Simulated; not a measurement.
# An electron started on one Th atom in Cs2ThCl6 (P-3m1), part 2 of 2

Aim: find out whether an added electron stays on one Th atom in Cs2ThCl6 (P-3m1) by distorting the lattice there, how its energy compares with the band edge, and how the answer depends on the level of theory. The model is a cell of 54 host atoms.

Plane-wave PAW DFT, PBEsol+U; relaxation of all atoms of a supercell at fixed charge in a uniform background.

So far: The starting structure; Relaxation with the electron, PBEsol+U (6 eV).

In doubt: warnings of the run leave room for a lower electronic state (step 2), so energies may not be the lowest and differences between runs may mislead.

## Step 2: Relaxation with the electron, PBEsol+U (6 eV) (continued)

The steps of the relaxation:

```csv
step,energy less that of the first step (eV),largest force component (eV/Å)
1,0.0000,0.4384
2,-0.3188,0.1785
3,-0.3726,0.0282
4,-0.3738,0.0118
```

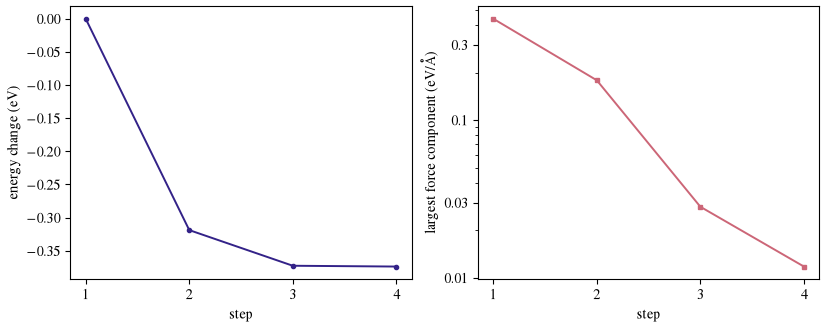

Energy and largest force along the relaxation.

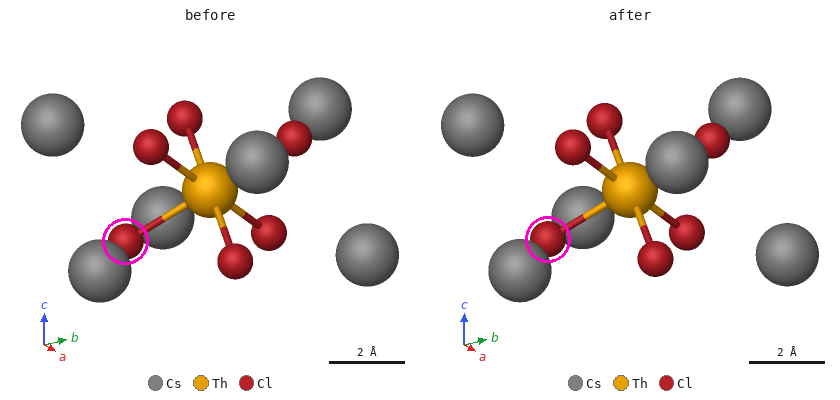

Before and after: the atoms that start within 5 Å of the centre. Cl14, which moves most, is ringed if it is among them.

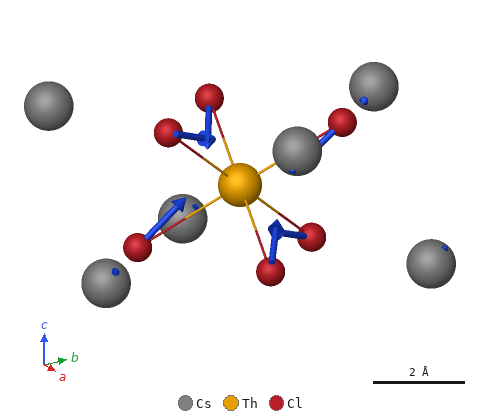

Displacements in the relaxation from the typed sites near the centre, exaggerated; the longest in the cell stands for 0.09 Å.

The atoms that moved most (Å, from the sites as typed, ahead of the random displacement):

```csv
atom,dx,dy,dz,length
Cl14,-0.030,0.056,0.061,0.088
Cl12,0.075,-0.037,0.020,0.086
Cl48,-0.074,0.038,-0.021,0.086
Cl18,-0.065,-0.007,0.054,0.085
Cl51,0.026,-0.055,-0.058,0.084
Cl53,0.063,0.012,-0.052,0.082
Cl10,-0.014,0.009,-0.050,0.053
Cl25,-0.019,-0.047,0.013,0.052
```

The moves above count from the input, in which the atoms at the trial site were already displaced.

Neighbours of the ideal centre at the end:

```csv
atom,distance (Å)
Th36,0.001
Cl12,2.703
Cl48,2.706
Cl53,2.706
Cl51,2.706
Cl18,2.707
Cl14,2.707
Cs30,4.628
Cs6,4.634
Cs29,4.641
Cs28,4.642
Cs4,4.642
Cs5,4.643
```

The sizes of the moments in the atoms' spheres add to about 0.3 μB, shared by about 12 atoms in effect: the carrier has spread out.

## Step 3: The states that it is compared with

Its energy has a meaning only beside the cell without the carrier and the carrier left in the undistorted cell, under the same functional.

Times on 8 threads of Arm Neoverse V1, shared host:

```csv
charge,start,kind,largest moment on one atom (μB),time
0,ideal sites,relaxation,-,26 s
−1,the relaxed neutral cell,single point,0.04,29 s
```

## Step 4: States in the gap, PBEsol+U (6 eV)

A single point on the relaxed atoms asks for the levels and how far each is spread.

Input file qm1_M1_trap.U6/input.yaml:

```yaml
crystal:
  checkpoint: "../qm1_M1_trap.U6relax.run"
  host: checkpoint
total_charge: -1
basis:
  ecutwfc: 420
  xc_grid: 2
hamiltonian:
  xc: pbesol
  hubbard: { sites: [{ species: Th, l: f, u_eff: 6.0 }] }
kpoints:
  mp_grid: { grid: [1, 1, 1] }
magnetization:
  spin_polarized: true
  initial_magnetization: 1
  spin_locking: { lock_magnetization: hard }
scf:
  occupations: { method: fixed }
  max_iter: 60
output:
  forces: true
  charged_corrections:
    epsilon: [2.98, 2.98, 2.89]
    static_epsilon: [9.92, 9.92, 7.56]
    defect_position: [0.666667, 0.333333, 0.5]
  eigenvalues: true
  eigenstates: { localisation: true }
  populations: true
  efg: {}
  write_density: true
  write_potential: true
  volumetric_format: npy
checkpoint:
  read: "../qm1_M1_trap.U6relax.run"
  write: "../qm1_M1_trap.U6.run"
  compress: false
  write_wavefunctions: true
  write_every: 100000
```

Command:

```sh
> dft run input.yaml --threads 8 --pin off --max-ram 17899MiB --backend cpu --events-out ev --progress --plain --runs-dir out
```

Numbers of over 12 decimals in the logs are rounded to 6 here.

The program printed:

```text
[...]
crystal.checkpoint: the structure is that of <dir>, a `relax` run, at its step 4: its result, under pbesol at a charge of -1 e; 54 atoms read, 1 with a starting moment; crystal.structure_sha256 for this input is
[...]
Cs, Th: output.efg is read without spin–orbit coupling, which moves field gradients at and beside such atoms by some per cent and up to a factor of two; PAW files take it under magnetization.noncollinear and magnetization.spin_orbit
[...]
Crystal: 54 atoms, lattice volume = 1782.310 Å³
Basis set: ecut = 420 eV, 34841 PW (Γ), exchange–correlation on 180×180×162 points (8 copies of the dense FFT grid, shifted against one another)
Bands: 271, of which v1, the nominal top of the filled ones, is band 217 counted from 1 (216 counted from 0)
Symmetry: 1 space group operations
[...]
k-points: 1
[...]
Stability of the state it starts from, as read at its close in the collinear treatment: not read negative (Ritz values of 1 − χ₀K, real part plus size of imaginary part, from 0.84 to 1.3, by its mixing steps under no symmetry); [...]
Starting moments: Σ|m| = 1 μB on 1 of 54 sites; this step starts from the density that it was given
[...]
SCF iter   1: F=—  HF=-183655.084844 eV  |F-HF|=—  |Δ(HF+E_count)|=         —  Δρ=4.36e-7 (↑4.36e-7 ↓3.06e-7)  dr2=2.08e-8  dr2_m=3.97e-10  M=1.000 μB ∫|m|=1.124 μB  β_m=0.30  ethr=1.52e-11  ⟨swp⟩=3.5  Hψ=1341  notcnv=0
[...]
atom  30  Cs V_zz =    -1.689180   η = 0.1239   by run symmetry: allowed
[...]
atom  36  Th V_zz =   +11.559858   η = 0.1508   by run symmetry: allowed
[...]
atom  48  Cl V_zz =    +3.016554   η = 0.5676   by run symmetry: allowed
[...]
atom  51  Cl V_zz =    +3.023060   η = 0.4031   by run symmetry: allowed
[...]
atom  53  Cl V_zz =    +3.028188   η = 0.4199   by run symmetry: allowed
[...]
F Makov-Payne    = n/a  (the rows are of the electrons' constant alone; dft place-levels tells what screens the charge)
[...]
--- Band table (eV) ---
[...]
Occupation matrices written to <dir>
--- Löwdin populations: 54 sites ---
  site symbol       q [e]    m [muB]
     0     Cs      8.2132     0.0003
     1     Cs      8.2132     0.0003
  [... 3 atoms left out ...]
     5     Cs      8.2131     0.0004
  [... 5 atoms left out ...]
    11     Cl      7.3854     0.0009
  [... 1 atom left out ...]
    13     Cl      7.3869     0.0017
  [... 3 atoms left out ...]
    17     Cl      7.3866     0.0016
  [... 10 atoms left out ...]
    28     Cs      8.2132     0.0004
    29     Cs      8.2132     0.0004
  [... 5 atoms left out ...]
    35     Th     11.1629     0.1371
  [... 11 atoms left out ...]
    47     Cl      7.3850     0.0009
  [... 2 atoms left out ...]
    50     Cl      7.3871     0.0017
  [... 1 atom left out ...]
    52     Cl      7.3870     0.0016
  [... 1 atom left out ...]
  spilling = 0.003648 (of n_electrons = 433.000000)
[key lines of the parts left out:]
SCF converged after 2 iterations
Magnetization: 1.0000 μB (217.0000 up, 216.0000 down)
Free energy (F): -183655.084844 eV
Fermi energy:    7.067339 (↑ 7.067339, ↓ 2.495057) eV
```

The job ended after 19 s (8 threads of Arm Neoverse V1, shared host; peak memory 2.9 GiB).

From eigenstates.tsv, first k-point; energies on the run's zero. The participation number counts the atoms that a state is spread over, of 54; bands count from 0.

```csv
spin,band,energy (eV),occupation,participation,largest share on,share
down,210,2.378,1.00,27.7,Cl51,0.05
down,211,2.380,1.00,33.0,Cl10,0.05
down,212,2.392,1.00,31.8,Cl50,0.04
down,213,2.415,1.00,35.3,Cl41,0.04
down,214,2.415,1.00,35.3,Cl50,0.04
down,215,2.495,1.00,36.3,Cl50,0.03
down,216,7.193,0.00,24.0,Th9,0.08
down,217,7.216,0.00,24.1,Th9,0.08
down,218,7.232,0.00,20.0,Th7,0.09
down,219,7.373,0.00,19.1,Th34,0.09
down,220,7.413,0.00,18.8,Th36,0.09
up,211,2.377,1.00,34.7,Cl10,0.04
up,212,2.388,1.00,32.2,Cl50,0.04
up,213,2.410,1.00,35.5,Cl41,0.04
up,214,2.411,1.00,35.4,Cl50,0.04
up,215,2.491,1.00,36.4,Cl50,0.03
up,216,7.067,1.00,23.7,Th36,0.08
up,217,7.156,0.00,23.9,Th9,0.08
up,218,7.199,0.00,19.9,Th7,0.09
up,219,7.255,0.00,19.0,Th36,0.09
up,220,7.331,0.00,19.1,Th34,0.09
up,221,7.400,0.00,17.6,Th35,0.10
```

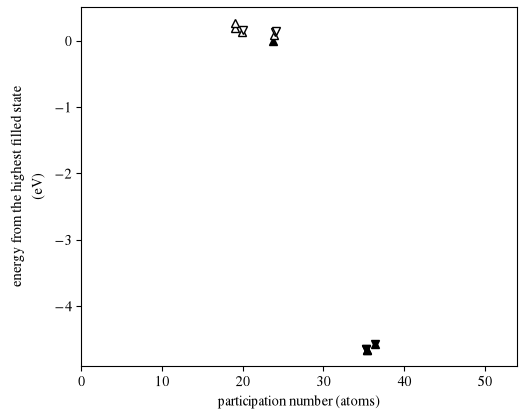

States next to the filling edge at the first k-point: energy against spread. Filled marks are occupied, open marks empty; triangles up and down are the spins.

Under PBEsol+U (6 eV) at the zone centre alone, the highest filled state is spin up, spread over 24 of 54 atoms, and the lowest empty one, 0.09 eV above it, is spin up, spread over 24 of 54 atoms.

Löwdin populations of the atoms near the centre, and their excess over far atoms of the same element, which can also hold differences between inequivalent host sites (the log counts sites from 0):

```csv
atom,distance from the centre (Å),electrons,excess
Th36,0.00,11.163,0.002
Cl12,2.70,7.385,0.000
Cl48,2.71,7.385,-0.001
Cl53,2.71,7.387,0.001
Cl51,2.71,7.387,0.001
Cl18,2.71,7.387,0.001
Cl14,2.71,7.387,0.001
Cs30,4.63,8.213,0.000
```

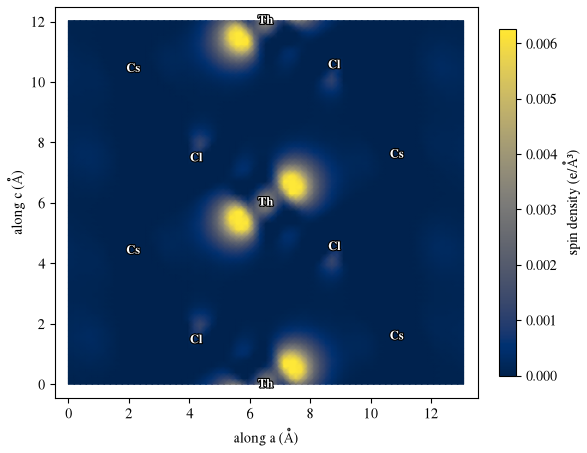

Spin density in the ac plane at fractional y = 0.333, through the centre, with atoms of Cs and Th and Cl within 0.45 Å of it.

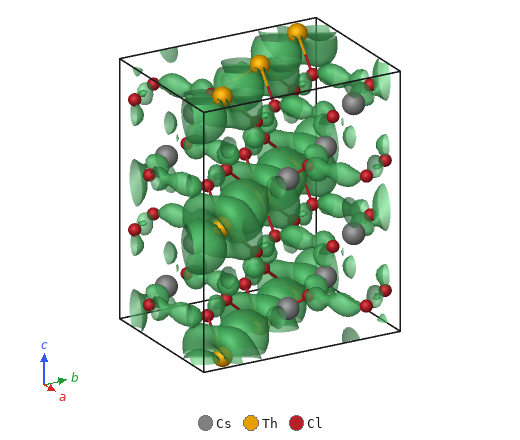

Surface of spin density = 0.0011 e/Å³, which holds about 70 % of the integral of its size.

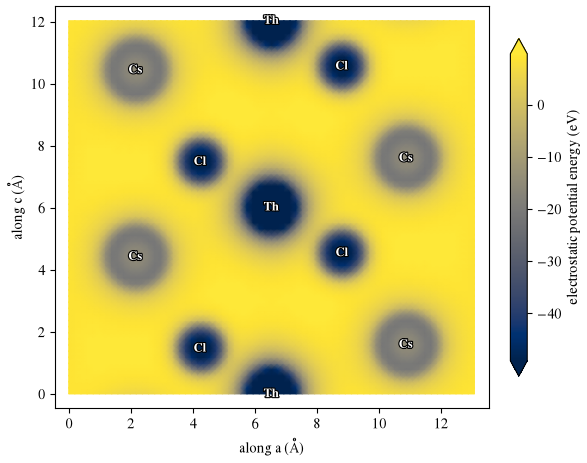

Electrostatic potential energy in the ac plane at fractional y = 0.333, through the centre, with atoms of Cs and Th and Cl within 0.45 Å of it. With pseudopotentials it is smooth inside the atoms' cores, unlike the true potential.

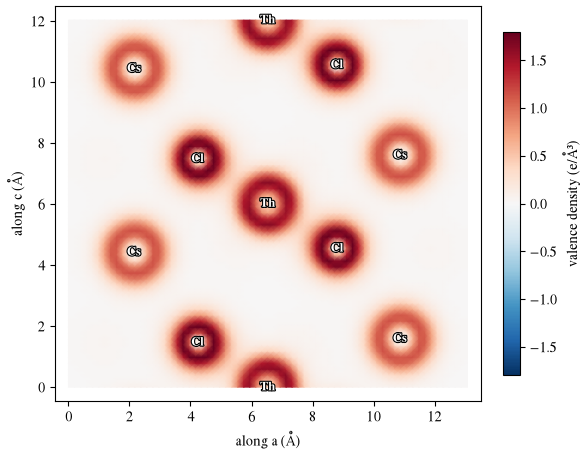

Valence density in the ac plane at fractional y = 0.333, through the centre, with atoms of Cs and Th and Cl within 0.45 Å of it. It is the smooth field of the valence electrons, not physical close to the nuclei.

Uncorrected and at zero smearing, the relaxed cell lies 0.03 eV below the carrier in the undistorted cell.

No level is given here: the program refused to align this charged cell with the host.

## Step 5: Relaxing again with PBEsol+U (2 eV)

U goes from 6.0 to 2.0 eV, from the same distorted start, to see how the trapping follows it.

Input file qm1_M1_trap.U2relax/input.yaml:

```yaml
crystal:
  lattice:
    - [11.32664848, 6.53944355, 0.0]
    - [-11.32664848, 6.53944355, 0.0]
    - [0.0, 0.0, 12.031258]
  atoms:
    - { symbol: Cs, position: [0.0, 0.333333, 0.132404] }
    - { symbol: Cs, position: [0.333333, 0.0, 0.132404] }
[... 11 atom lines left out ...]
    - { symbol: Cl, position: [0.4883, 0.154967, 0.373499] }
[... 3 atom lines left out ...]
    - { symbol: Cl, position: [0.845051, 0.333316, 0.373499] }
[... 17 atom lines left out ...]
    - { symbol: Th, position: [0.666667, 0.333333, 0.5], spin: 1.0 }
[... 11 atom lines left out ...]
    - { symbol: Cl, position: [0.666684, 0.154949, 0.626501] }
[... 2 atom lines left out ...]
    - { symbol: Cl, position: [0.845033, 0.5117, 0.626501] }
[... 1 atom line left out ...]
    - { symbol: Cl, position: [0.488283, 0.333351, 0.626501] }
    - { symbol: Cl, position: [0.829279, 0.0, 0.621015] }
  host:
    repeats: [1, 1, 2]
    atoms:
      - { symbol: Cs, position: [0.0, 0.333333, 0.264809] }
      - { symbol: Cs, position: [0.333333, 0.0, 0.264809] }
      # ... 25 more atoms of the perfect host
total_charge: -1
basis:
  ecutwfc: 420
  xc_grid: 2
hamiltonian:
  xc: pbesol
  hubbard: { sites: [{ species: Th, l: f, u_eff: 2.0 }] }
kpoints:
  mp_grid: { grid: [1, 1, 1] }
magnetization:
  spin_polarized: true
  initial_magnetization: 1
  spin_locking: { lock_magnetization: hard }
scf:
  occupations: { method: fixed }
  max_iter: 60
output:
  forces: true
  charged_corrections:
    epsilon: [2.98, 2.98, 2.89]
    static_epsilon: [9.92, 9.92, 7.56]
    defect_position: [0.666667, 0.333333, 0.5]
relax:
  f_tol: 0.025
  max_steps: 60
  random_displacement: { amplitude: 0.02, seed: 2034 }
checkpoint:
  write: "../qm1_M1_trap.U2relax.run"
  compress: false
  write_wavefunctions: true
  write_every: 100000
```

Wall time 1.9 min (8 threads); peak memory 3 GiB.

The relaxation took 3 steps and gained 0.30 eV from the distorted start.

From the single point at the end of this step. The sizes of the moments in the atoms' spheres add to about 0.3 μB, shared by about 13 atoms in effect: the carrier has spread out.

No level is given here: the program refused to align this charged cell with the host.

## Step 6: All levels of theory side by side

```csv
level of theory,atoms,atoms that share the moment,localised,time for the trial state
PBEsol+U (6 eV),relaxed,about 12,no,2.4 min
PBEsol+U (2 eV),relaxed,about 13,no,2.2 min
```

## Step 7: Summary of results

```yaml
carrier_localised_pbesol_u_6_ev: no
carrier_localised_pbesol_u_2_ev: no
```

What this shows: With PBEsol+U (6 eV) the electron did not stay localised from this start: it is shared by about 12 of the 54 atoms in effect. It spreads at every relaxed level of theory in the table. The point with the carrier in the undistorted cell ran without the search for lower states. Also tried and left out, since a run failed, ran out of time or is in doubt: PBE0 (α = 0.339). One trial site was relaxed, so another site or form can lie lower. What this leaves open: sampling at the zone centre alone can move energies of charged and open-shell states by tenths of an eV or more in cells of this size; gap and trapping depend on the U chosen (Th f 6.0 eV); spin–orbit coupling, which can matter with heavy atoms, is left out.

[Logs are printed without paths, hosts, clocks, repeated set-up lines and the standing remarks that a program may print on its own settings, such as how far it seeks lower states.]

[Hosts, paths, dates, database ids (printed as entryN), source tags and the programs' standing remarks are cut or masked in the printed files.]

[For some hosts the program warned that the k-mesh of the response run may be too coarse for force constants and the static dielectric constant; such warnings are not shown here.]
